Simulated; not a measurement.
## Al: band-structure calculation

The run: band-structure calculation of Al (Fm-3m, 1 atom in the cell). Method and program: DFT r2SCAN, scalar-relativistic, plane waves, PAW, no spin polarisation.

The structure was made by a generator, so it may or may not be a known phase. Figures and captions count atoms from 1; the log counts them from 0 in places.

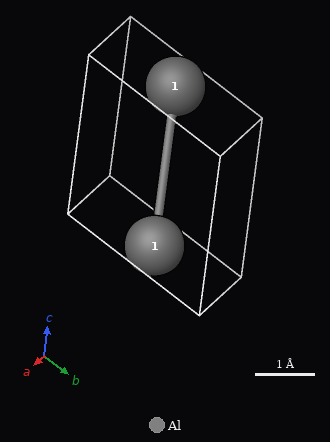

Figure 1. The input geometry (ball-and-stick view of the cell of the calculation, seen slightly off an axis; atoms are numbered from 1 in the order of the input). Near neighbours in the crystal (not all of them lie inside the picture): Al has 12 Al at 2.86 Å.

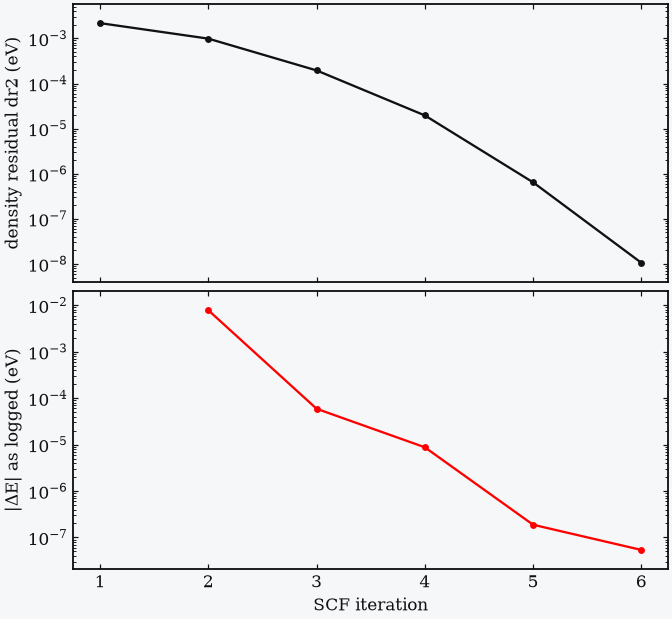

Figure 2. Convergence of the self-consistent field: density residual dr2 and size of the energy change against the SCF iteration. The residual falls at every step.

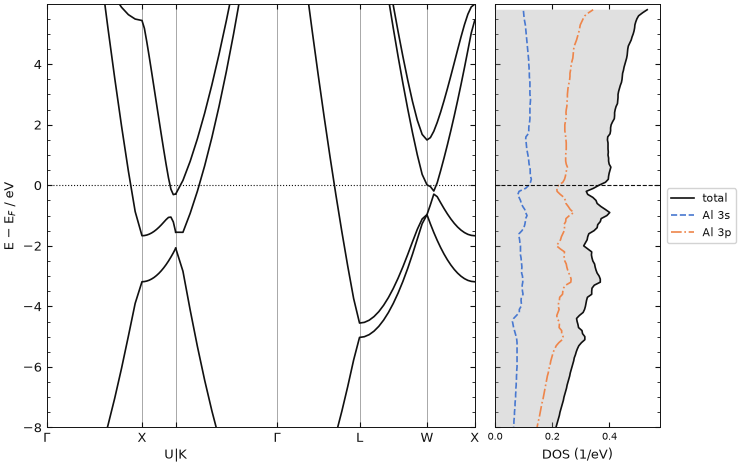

Figure 3. Band structure along Γ–X–U|K–Γ–L–W–X and density of states (projected on Löwdin-orthogonalised atomic shells), with energies from the Fermi level. Bands cross the Fermi level: a metal at this level of theory.

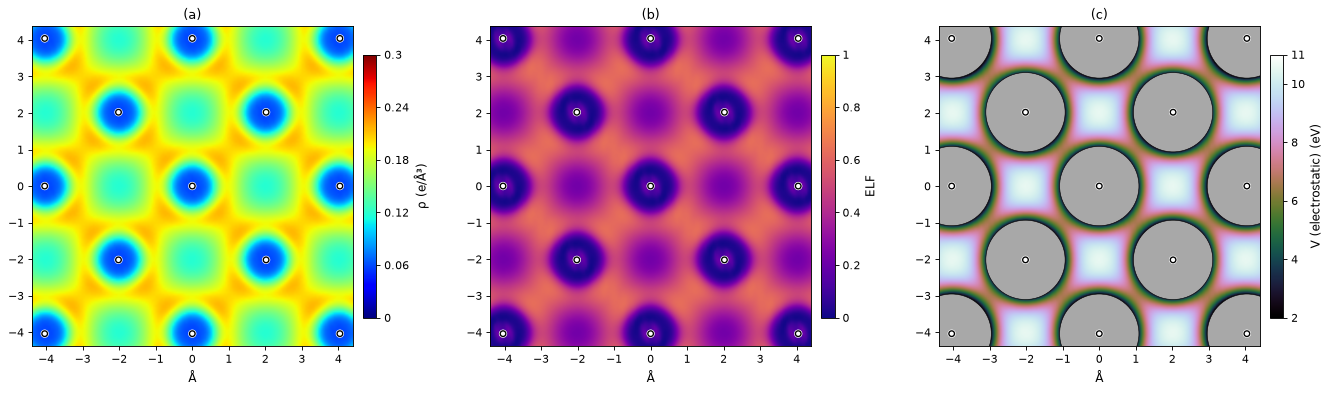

Figure 4. (a) valence pseudo-density; (b) ELF; (c) electrostatic potential energy of an electron on the (100) plane of the conventional cell. Circles mark the nuclei in the plane (Al). Grey discs, where drawn, cover atomic cores. Al–Al (2.86 Å): ρ at the midpoint is about 0.2 e/Å³; the ELF peaks at about 0.65 between the atoms. Away from the nuclei the density in this plane falls to 0.12 e/Å³ at its lowest. Outside the cores the potential energy rises away from the atoms and is highest about 2.0 Å from the nearest atoms; outside the discs it spans about 8 eV, and its zero is arbitrary. The fields are those of the smooth PAW valence density.

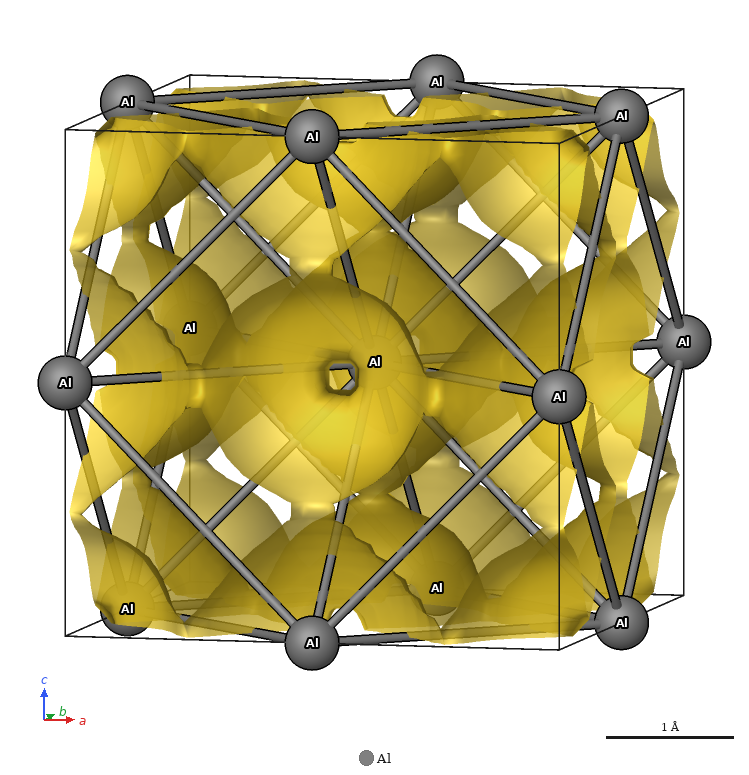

Figure 5. Isosurface of the electron localisation function at 0.5 (yellow), seen slightly off an axis. Only the valence region is drawn (cores and ρ < 0.01 e/Å³ removed). Sticks mark near contacts. The outline is the cell set on symmetry axes. The ELF exceeds this value in one network that runs through the whole crystal, counted in one cell of 4 atoms. Along the contacts the grid gives the following. Al–Al (2.86 Å): the ELF peaks at about 0.65 between the atoms.

These pictures come from the run below.

The input
```yaml
crystal:
  lattice:
    - [-1.4284835314, 1.4286841243, 2.0206707968]
    - [1.4284835314, -1.4286841243, 2.0206707968]
    - [1.4284835314, 1.4286841243, -2.0206707968]
  atoms:
    - { symbol: Al, position: [0.5, 0.5, 0.0] }
basis:
  ecutwfc: 500
kpoints:
  mp_grid: { grid: [26, 26, 26] }
  band_path:
    path:
      - [[0.0, 0.0, 0.0], [0.0, 0.0, 0.49997127], [2.154e-05, 0.25000718, 0.37493936]]
      - [[-0.37497846, 0.37497846, 0.3749258], [0.0, 0.0, 0.0], [4.308e-05, 0.50001436, -7.818e-05], [-0.24998564, 0.24998564, 0.49993617], [0.0, 0.0, 0.49997127]]
    npoints: 14
hamiltonian:
  xc: r2scan
scf:
  occupations: { method: gaussian, width: 0.1 }
  n_extra_bands: 6
output:
  forces: true
  stress: true
  eigenvalues: true
  populations: true
  dos: { projected: true, de: 0.02, nscf_kmesh: { grid: [32, 32, 32] } }
  bader: true
  write_density: true
  write_potential: true
  elf: true
  volumetric_format: npy
```

Command:
```bash
dft run input.yaml --threads 1 --pin off --max-ram 2560MiB --backend cpu --events-out ev --progress --plain --runs-dir out
```

Log
```
scf.n_extra_bands = 6 over 2 filled bands (N_el = 3.0): the run solves 8 bands
Engine: dft, aarch64-unknown-linux-gnu
Pseudopotentials: kind: paw
Pseudopotential: Al, paw, valence charge 3, recommended cutoff 500 eV (meta_gga), Al.paw
Functional definition: r2SCAN
  parameter k0 = 0.174
  parameter k1 = 0.065
  parameter a1 = 4.9479
  exchange = r2scan_x(k0 = k0, k1 = k1, a1 = a1)
  correlation = r2scan_c
Crystal: 1 atoms, lattice volume = 16.496 Å³
Basis set: ecut = 500 eV, 411 PW (Γ), exchange–correlation on 96×96×96 points (64 copies of the dense FFT grid, shifted against one another)
Bands: 8, of which v1, the nominal top of the filled ones, is band 2 counted from 1 (1 counted from 0)
Symmetry: 8 space group operations
Space group: Immm (ITA 71), of the structure as read, at distance tolerance 2.5e-5 Å
k-points: 2471 of 17576
Non-local potential: Al, projectors of the file, l = 0: 2, l = 1: 2, l = 2: 1
PAW form: soft (Blöchl's): semilocal exchange-correlation on the pseudo side does not see the compensation charge
PAW frozen core: Al, regenerated for the run's functional (the file was generated under x = pbe(κ = 0.804, μ = 0.2195149727645171), c = pbe(β = 0.06672455060314922))
PAW one-centre angular grid: Al, 302 points (default); XC on 160 Gauss nodes
Initial density: superposition of atomic densities (neutral atoms: chi_scale 0, normalization atom), corrected by the library's trained network
Initial wavefunctions: pseudopotential atomic-orbital guess
Functional: x = r2scan, c = r2scan; τ floored in thin density (d = 2e-4 eV/Å³)
SCF iter   1: F=—  HF=-540.399273 eV  |F-HF|=—  |Δ(HF+E_count)|=         —  Δρ=3.41e-3  dr2=2.18e-3  dr2_τ=4.27e-3  ethr=1.77e-3  ⟨swp⟩=4.8  Hψ=153779  notcnv=0  defer=9
preconditioner: auto → none  [metal: Δε(μ)=0.035 eV  Ē_g=17.564 eV  σ=0.100 eV  W_gap=0.20  n_scr=0 (ndim 8)  ℏωp=15.8 eV  f_vac=0.000  D(μ)=0.36/eV (n_scr^D=0)]
SCF iter   2: F=—  HF=-540.407056 eV  |F-HF|=—  |Δ(HF+E_count)|=   7.78e-3  Δρ=2.31e-3  dr2=9.88e-4  dr2_τ=2.58e-6  ethr=7.27e-5  ⟨swp⟩=2.2  Hψ=54894  notcnv=0  defer=4394
SCF iter   3: F=—  HF=-540.406997 eV  |F-HF|=—  |Δ(HF+E_count)|=   5.90e-5  Δρ=1.05e-3  dr2=1.95e-4  dr2_τ=5.98e-7  ethr=3.29e-5  ⟨swp⟩=1.0  Hψ=15368  notcnv=0  defer=4394
SCF iter   4: F=—  HF=-540.406988 eV  |F-HF|=—  |Δ(HF+E_count)|=   8.74e-6  Δρ=3.41e-4  dr2=1.96e-5  dr2_τ=2.64e-8  ethr=6.51e-6  ⟨swp⟩=1.0  Hψ=15368  notcnv=0  defer=4394
SCF iter   5: F=—  HF=-540.406988 eV  |F-HF|=—  |Δ(HF+E_count)|=   1.88e-7  Δρ=6.24e-5  dr2=6.44e-7  dr2_τ=7.37e-10  ethr=6.53e-7  ⟨swp⟩=1.0  Hψ=15368  notcnv=0  defer=4394
SCF iter   6: F=-540.406988 eV  HF=-540.406988 eV  |F-HF|=1.38e-9  |Δ(HF+E_count)|=   5.39e-8  Δρ=7.94e-6  dr2=1.06e-8  dr2_τ=1.48e-11  ethr=3.33e-9  ⟨swp⟩=9.6  Hψ=109357  notcnv=0
SCF 1 converged in 6 iterations: F = -540.406988 eV  dr2 = 1.06e-8
  greatest PAW one-centre occupation: 0.435 electrons in one spin orbital (limit 2), on the Al atom at site 0 (counted from 0), in its partial waves of l = 0
NSCF: frozen V_eff on 86 k-points
NSCF: frozen V_eff on 4505 k-points
SCF converged after 6 iterations
Free energy (F): -540.406988 eV
Harris-Foulkes:  -540.406988 eV  (|F-HF|=1.38e-9)
Internal energy: -540.405199 eV  (E = F + TS)
E sigma→0 (E₀):  -540.406094 eV
Entropy (-TS):   -0.001789 eV (-1.789 meV/atom)
Fermi energy:    7.996733 eV
--- Per-component energies (eV) ---
  E_band       = 9.787664
  E_kinetic    = 22.968084
  E_local      = 10.280595  (includes V_loc(G=0)·N_el)
  E_nonlocal   = 9.529497
  E_hartree    = 0.115020
  E_xc         = -36.663146
  E_vxc        = -31.086879  (∫ρ·V_xc dr)
  E_paw        = -473.053545  (= ΣΔE_a)
  E_vpaw       = -3.354501  (= ΣTr[D̂ρ^β])
  E_aug_tail   = -0.000001  (compensation charges beyond the density's cutoff)
  E_vtau       = 1.220835  (kinetic-family band-sum trace: ∫τ·v_τ [+ j·A + Jᵃ·Aᵃ] dr)
  E_ewald      = -73.521595
  E_core_change = -0.060108  (= ΣΔE_core)
  E_smearing   = -0.001789  (= −TS)
  E_closure    = 0.000000  (closes the sum)
  Σ components = -540.406988   (vs F -540.406988, Δ=0.00e0)
--- Forces (eV/Å), atoms counted from 1 ---
  atom   1  Al    -0.00000000    -0.00000000     0.00000000
  max |Σ_I F_I| component: 7.40e-32 eV/Å
--- Stress (GPa, compression-positive) ---
       -3.001088      -0.000000      -0.000000
       -0.000000      -3.014250       0.000000
       -0.000000       0.000000      -3.017520
  P = ⅓ Tr σ = -3.0110 GPa (-30.110 kbar)
--- Band table (eV; the first three rows and the last of 2471) ---
  k-point 0: bands = ["-3.8630", "21.2608", "21.2612", "21.2655", "23.2157", "23.2190", "23.2209", "25.3671"]
  k-point 1: bands = ["-3.8060", "20.6981", "20.6998", "20.8337", "23.0784", "23.8635", "23.8643", "25.9104"]
  k-point 2: bands = ["-3.6352", "19.7365", "19.7380", "19.9179", "22.6949", "25.0676", "25.0684", "26.0436"]
  k-point 2470: bands = ["4.8083", "6.3271", "13.4424", "13.9816", "13.9869", "17.8819", "34.6203", "36.1025"]
--- Löwdin populations: 1 site ---
  site symbol       q [e]
     0     Al      2.9502
  spilling = 0.016616 (of n_electrons = 3.000000)
--- Bader charges: 1 site ---
  site symbol  charge [e]  shift [e]
     0     Al      0.0000     0.0000
  estimated error of the sums over rays = 3.1e-8 e
```

File bader_charges.tsv
```
# site	symbol	x_ang	y_ang	z_ang	partial_charge_e	electrons	volume_ang3	relative_density_drop	shared_charge_e	partial_wave_shift_e
# quadrature_error_electrons = 3.1e-8
0	Al	0.0000	0.0000	2.0207	0.00000	13.00000	16.50	-	0.00000	0.00000
```

File populations.tsv
```
# site	symbol	l	j	q
# orbitals = lowdin
# n_electrons = 3.000000
# spilling = 0.016616
0	Al	0_3S	-	0.882926
0	Al	1_3P	-	2.067226
```

Results in brief

```tsv
quantity	value
outcome	converged
space group (tolerance 0.01 Å)	Fm-3m (225)
electrons treated	3
free energy	−540.4070 eV
Fermi energy	7.997 eV
gap on the k-point mesh	none (metallic)
pressure	−3.01 GPa
largest force (length of the vector)	under 0.001 eV/Å
hardware	1 thread of Arm Neoverse V1, 24 GiB of memory available, shared host
wall time	99 s
peak memory	0.91 GiB
```
